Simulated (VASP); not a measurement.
# Born-charge calculation, with input and output: BaTe (part 1 of 2)

The run: Born-charge calculation of BaTe (Fm-3m, 2 atoms in the cell). Method and program: Kohn-Sham DFT of a periodic cell, PBEsol, VASP PAW PBE potentials, minimal, release 54, no spin polarisation (VASP 6.6.1).

The structure derives from an entry of the Crystallography Open Database. Some settings of this run were made unusual or wrong on purpose.

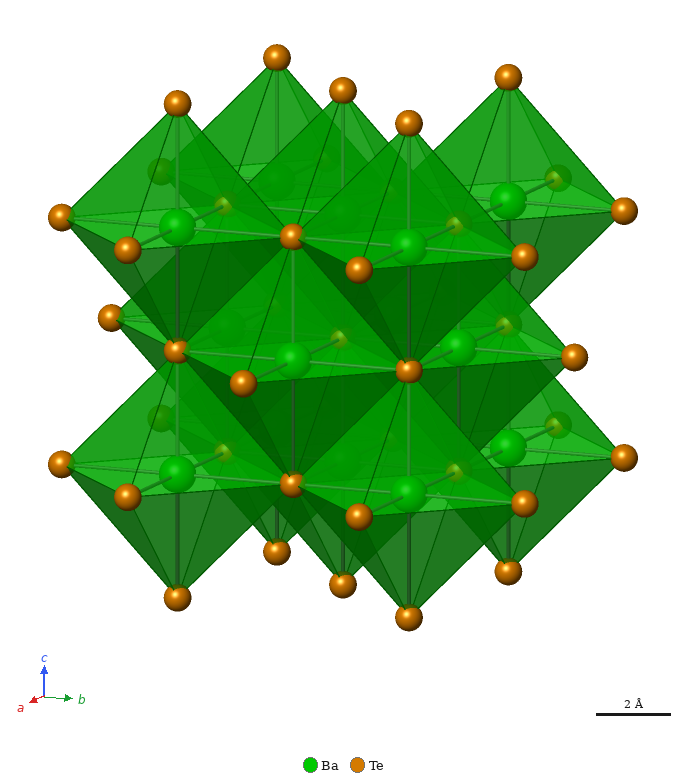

*The input geometry (polyhedral view of the cell 4 times as large as that of the calculation, set on its symmetry axes, seen slightly off an axis; polyhedra are completed across the faces of the cell).*

**INCAR**
```
PREC = Accurate ; ENCUT = 500
EDIFF = 1E-8 ; ISMEAR = 0
SIGMA = 0.05 ; LREAL = False
LASPH = True ; NELM = 50
ALGO = Normal ; ISIF = 2
LWAVE = False ; LCHARG = False
GGA = PS ; LEPSILON = True
IBRION = 8 ; IVDW = 5
```

**KPOINTS**
```
regular mesh
0
Gamma
  7 7 7
```

**POSCAR**
```
BaTe
1.0
    0.0000000000      3.4100000000      3.4100000000
    3.4100000000      0.0000000000      3.4100000000
    3.4100000000      3.4100000000      0.0000000000
Ba Te
1 1
Direct
    0.0000000000      0.0000000000      0.0000000000
    0.5000000000      0.5000000000      0.5000000000
```

Machine: 1 thread of Intel Xeon (Sapphire Rapids), 64 GiB of memory available, shared host.

Command:
```bash
cat potpaw_PBE.54/Ba_sv/POTCAR potpaw_PBE.54/Te/POTCAR > POTCAR
mpirun -np 1 vasp_std > vasp.out
```

**OSZICAR**
```
N       E                     dE             d eps       ncg     rms          rms(c)
DAV:   1     0.903897628108E+02    0.90390E+02   -0.64451E+03   480   0.110E+03
DAV:   2    -0.342454856866E+01   -0.93814E+02   -0.87300E+02   632   0.178E+02
DAV:   3    -0.909655647061E+01   -0.56720E+01   -0.56130E+01   612   0.513E+01
DAV:   4    -0.926152895230E+01   -0.16497E+00   -0.16485E+00   720   0.872E+00
DAV:   5    -0.926426295489E+01   -0.27340E-02   -0.27331E-02   604   0.970E-01    0.410E+00
DAV:   6    -0.916302469980E+01    0.10124E+00   -0.15604E-01   576   0.203E+00    0.271E+00
DAV:   7    -0.915335025589E+01    0.96744E-02   -0.10843E-01   636   0.190E+00    0.713E-01
DAV:   8    -0.915434135008E+01   -0.99109E-03   -0.12341E-02   572   0.693E-01    0.138E-01
DAV:   9    -0.915460575324E+01   -0.26440E-03   -0.75869E-04   592   0.204E-01    0.509E-02
DAV:  10    -0.915465056625E+01   -0.44813E-04   -0.56253E-05   580   0.526E-02    0.162E-02
[... 154 further cycles ...]
RMM:   4    -0.521806536226E-01   -0.41650E-03   -0.10198E-04  1744   0.470E-02    0.896E-03
RMM:   5    -0.522508280098E-01   -0.70174E-04   -0.16343E-05  1926   0.139E-02    0.863E-03
RMM:   6    -0.522722772313E-01   -0.21449E-04   -0.14728E-06  1843   0.636E-03    0.247E-03
RMM:   7    -0.522727652578E-01   -0.48803E-06   -0.31729E-07  2000   0.172E-03    0.568E-04
RMM:   8    -0.522721991445E-01    0.56611E-06    0.19806E-06  1967   0.614E-04    0.112E-04
RMM:   9    -0.522718535489E-01    0.34560E-06   -0.37635E-07  2138   0.214E-04    0.512E-05
RMM:  10    -0.522720876184E-01   -0.23407E-06    0.23717E-07  2135   0.912E-05    0.190E-05
RMM:  11    -0.522720607172E-01    0.26901E-07    0.28058E-07  2158   0.565E-05    0.900E-06
RMM:  12    -0.522720750922E-01   -0.14375E-07   -0.85349E-08  2104   0.435E-05    0.323E-06
RMM:  13    -0.522720732083E-01    0.18839E-08    0.44669E-08  2049   0.379E-05    0.170E-06
 Linear response finished
```

**Parts of OUTCAR**
```
PREC = Accurate
   ENCUT = 500
   EDIFF = 1E-8
   ISMEAR = 0
   LREAL = False
   LASPH = True
   NELM = 50
   ISIF = 2
   GGA = PS
   LEPSILON = True
   IBRION = 8
   IVDW = 5

 ion  position               nearest neighbor table
   1  0.000  0.000  0.000-   2 3.41   2 3.41   2 3.41   2 3.41   2 3.41   2 3.41
   2  0.500  0.500  0.500-   1 3.41   1 3.41   1 3.41   1 3.41   1 3.41   1 3.41

  LATTYP: Found a face centered cubic cell.
 ALAT       =     6.8200000000

  Lattice vectors:

 A1 = (   0.0000000000,   3.4100000000,   3.4100000000)
 A2 = (   3.4100000000,   0.0000000000,   3.4100000000)
 A3 = (   3.4100000000,   3.4100000000,   0.0000000000)

Analysis of symmetry for initial positions (statically):
=====================================================================
 Subroutine PRICEL returns:
 Original cell was already a primitive cell.

 Routine SETGRP: Setting up the symmetry group for a
 face centered cubic supercell.

 Subroutine GETGRP returns: Found 48 space group operations
 (whereof 48 operations were pure point group operations)
 out of a pool of 48 trial point group operations.

The static configuration has the point symmetry O_h .

Analysis of symmetry for dynamics (positions and initial velocities):
=====================================================================
 Subroutine PRICEL returns:
 Original cell was already a primitive cell.

 Routine SETGRP: Setting up the symmetry group for a
 face centered cubic supercell.

 Subroutine GETGRP returns: Found 48 space group operations
 (whereof 48 operations were pure point group operations)
 out of a pool of 48 trial point group operations.

The dynamic configuration has the point symmetry O_h .

 Subroutine INISYM returns: Found 48 space group operations
 (whereof 48 operations are pure point group operations),
 and found     1 'primitive' translations

----------------------------------------------------------------------------------------

                                     Primitive cell

  volume of cell :      79.3036

  direct lattice vectors                    reciprocal lattice vectors
     0.000000000  3.410000000  3.410000000    -0.146627566  0.146627566  0.146627566
     3.410000000  0.000000000  3.410000000     0.146627566 -0.146627566  0.146627566
     3.410000000  3.410000000  0.000000000     0.146627566  0.146627566 -0.146627566

  length of vectors
     4.822468248  4.822468248  4.822468248     0.253966394  0.253966394  0.253966394

  position of ions in fractional coordinates (direct lattice)
     0.000000000  0.000000000  0.000000000
     0.500000000  0.500000000  0.500000000

  ion indices of the primitive-cell ions
   primitive index   ion index
                 1           1
                 2           2

----------------------------------------------------------------------------------------

 KPOINTS: regular mesh

Automatic generation of k-mesh.
 Grid dimensions read from file:
 generate k-points for:    7    7    7

 Generating k-lattice:

  Cartesian coordinates                     Fractional coordinates (reciprocal lattice)
    -0.020946795  0.020946795  0.020946795     0.142857143  0.000000000  0.000000000
     0.020946795 -0.020946795  0.020946795     0.000000000  0.142857143  0.000000000
     0.020946795  0.020946795 -0.020946795     0.000000000  0.000000000  0.142857143

  Length of vectors
     0.036280913  0.036280913  0.036280913

  Shift w.r.t. Gamma in fractional coordinates (k-lattice)
     0.000000000  0.000000000  0.000000000

 Subroutine IBZKPT returns following result:
 ===========================================

 Found     20 irreducible k-points:

 Following reciprocal coordinates:
            Coordinates               Weight
  0.000000  0.000000  0.000000      1.000000
  0.142857  0.000000  0.000000      8.000000
  0.285714  0.000000  0.000000      8.000000
  0.428571  0.000000  0.000000      8.000000
  0.142857  0.142857  0.000000      6.000000
  0.285714  0.142857  0.000000     24.000000
  0.428571  0.142857  0.000000     24.000000
 -0.428571  0.142857  0.000000     24.000000
 -0.285714  0.142857  0.000000     24.000000
 -0.142857  0.142857  0.000000     12.000000
  0.285714  0.285714  0.000000      6.000000
  0.428571  0.285714  0.000000     24.000000
 -0.428571  0.285714  0.000000     24.000000
 -0.285714  0.285714  0.000000     12.000000
  0.428571  0.428571  0.000000      6.000000
 -0.428571  0.428571  0.000000     12.000000
  0.428571  0.285714  0.142857     24.000000
 -0.428571  0.285714  0.142857     48.000000
 -0.428571  0.428571  0.142857     24.000000
 -0.285714  0.428571  0.142857     24.000000
   k-points           NKPTS =     20   k-points in BZ     NKDIM =     20   number of bands    NBANDS=     12
   number of dos      NEDOS =    301   number of ions     NIONS =      2
   total plane-waves  NPLWV =  46656
   dimension x,y,z NGX =    36 NGY =   36 NGZ =   36
   dimension x,y,z NGXF=    72 NGYF=   72 NGZF=   72
   ions per type =               1   1
   NGX,Y,Z   is equivalent  to a cutoff of  12.41, 12.41, 12.41 a.u.
   NGXF,Y,Z  is equivalent  to a cutoff of  24.82, 24.82, 24.82 a.u.
 SYSTEM =  unknown system
   PREC   = accura    normal or accurate (medium, high low for compatibility)
   ISTART =      0    job   : 0-new  1-cont  2-samecut
   ICHARG =      2    charge: 1-file 2-atom 10-const
   ISPIN  =      1    spin polarized calculation?
   LNONCOLLINEAR =      F non collinear calculations
   LSORBIT =      F    spin-orbit coupling
   LASPH  =      T    aspherical Exc in radial PAW
   ENCUT  =  500.0 eV  36.75 Ry    6.06 a.u.   8.79  8.79  8.79*2*pi/ulx,y,z
   NELM   =     50;   NELMIN=  2; NELMDL= -5     # of ELM steps
   EDIFF  = 0.1E-07   stopping-criterion for ELM
   LREAL  =      F    real-space projection
   EDIFFG = 0.1E-06   stopping-criterion for IOM
   NSW    =      1    number of steps for IOM
   IBRION =      8    ionic relax: 0-MD 1-quasi-New 2-CG
   NFREE  =      0    steps in history (QN), initial steepest desc. (CG)
   ISIF   =      2    stress and relaxation
   ISYM   =      2    0-nonsym 1-usesym 2-fastsym
   POTIM  = 0.5000    time-step for ionic-motion
   TEBEG  =    0.0;   TEEND  =   0.0 temperature during run
   PSTRESS=    0.0 pullay stress
   NELECT =      16.0000    total number of electrons
   NUPDOWN=      -1.0000    fix difference up-down
   EMIN   =  10.00;   EMAX   =-10.00  energy-range for DOS
   EFERMI =   0.00;   METHOD = LEGACY
   ISMEAR =     0;   SIGMA  =   0.05  broadening in eV -4-tet -1-fermi 0-gaus
   EFERMI_NEDOS =   21; number of points for ismear=-14 and -15
   IALGO  =     38    algorithm
   IMIX   =      4    mixing-type and parameters
     AMIX     =   0.40;   BMIX     =  1.00
     AMIX_MAG =   1.60;   BMIX_MAG =  1.00
  volume/ion in A,a.u.               =      39.65       267.58
  Fermi-wavevector in a.u.,A,eV,Ry     =   0.960175  1.814468 12.543704  0.921936
  Thomas-Fermi vector in A             =   2.089436
   LORBIT       =      0    0 simple, 1 ext, 2 COOP (PROOUT), +10 PAW based schemes
   GGA     = PS    functional components
   LHFCALC =     F    Hartree Fock is set to
   AEXX    =    0.0000 exact exchange contribution
   IVDW    =     5    specifies the selected vdW correction
   LEPSILON=     T    determine dielectric tensor
   LRPA    =     F    only Hartree local field effects (RPA)
 non-spin polarized calculation
 Gauss-broadening in eV      SIGMA  =   0.05
  energy-cutoff  :      500.00
  volume of cell :       79.30
 maximum number of plane-waves:      2026
   NGX = 17   NGY = 17   NGZ = 17

--------------------------------------- Ionic step        1  -------------------------------------------

 number of electron      16.0000000 magnetization

 E-fermi :   2.9231     XC(G=0):  -8.7285     alpha+bet : -9.9021

 val. band max:        2.6701366298   @ k =   0.0000   0.0000   0.0000
 cond. band min:       3.9594062524   @ k =   0.4286   0.4286   0.0000
 fundamental gap:      1.2892696226
 Fermi energy:         2.9231191604

 k-point     1 :       0.0000    0.0000    0.0000
  band No.  band energies     occupation
      1     -24.1237      2.00000
      2      -9.2833      2.00000
      3      -9.2833      2.00000
      4      -9.2833      2.00000
      5      -7.0943      2.00000
      6       2.6701      2.00000
      7       2.6701      2.00000
      8       2.6701      2.00000
      9       5.4684      0.00000
     10       5.4684      0.00000
     11       5.4684      0.00000
     12       5.7366      0.00000

 k-point     2 :       0.1429    0.0000    0.0000
  band No.  band energies     occupation
      1     -24.1197      2.00000
      2      -9.4324      2.00000
      3      -9.2860      2.00000
      4      -9.2860      2.00000
      5      -6.8808      2.00000
      6       1.9508      2.00000
      7       2.3147      2.00000
      8       2.3147      2.00000
      9       5.5218      0.00000
     10       5.7471      0.00000
     11       5.7471      0.00000
     12       6.6318      0.00000

 k-point     3 :       0.2857    0.0000    0.0000
  band No.  band energies     occupation
      1     -24.1109      2.00000
      2      -9.7038      2.00000
      3      -9.2920      2.00000
      4      -9.2920      2.00000
      5      -6.4528      2.00000
      6       0.8947      2.00000
      7       1.7453      2.00000
      8       1.7453      2.00000
      9       5.8095      0.00000
     10       6.4761      0.00000
     11       6.4761      0.00000
     12       8.0785      0.00000

 k-point     4 :       0.4286    0.0000    0.0000
  band No.  band energies     occupation
      1     -24.1037      2.00000
      2      -9.8830      2.00000
      3      -9.2967      2.00000
      4      -9.2967      2.00000
      5      -6.1325      2.00000
      6       0.2458      2.00000
      7       1.4001      2.00000
      8       1.4001      2.00000
      9       6.5388      0.00000
     10       7.4375      0.00000
     11       7.4375      0.00000
     12       7.8914      0.00000
```
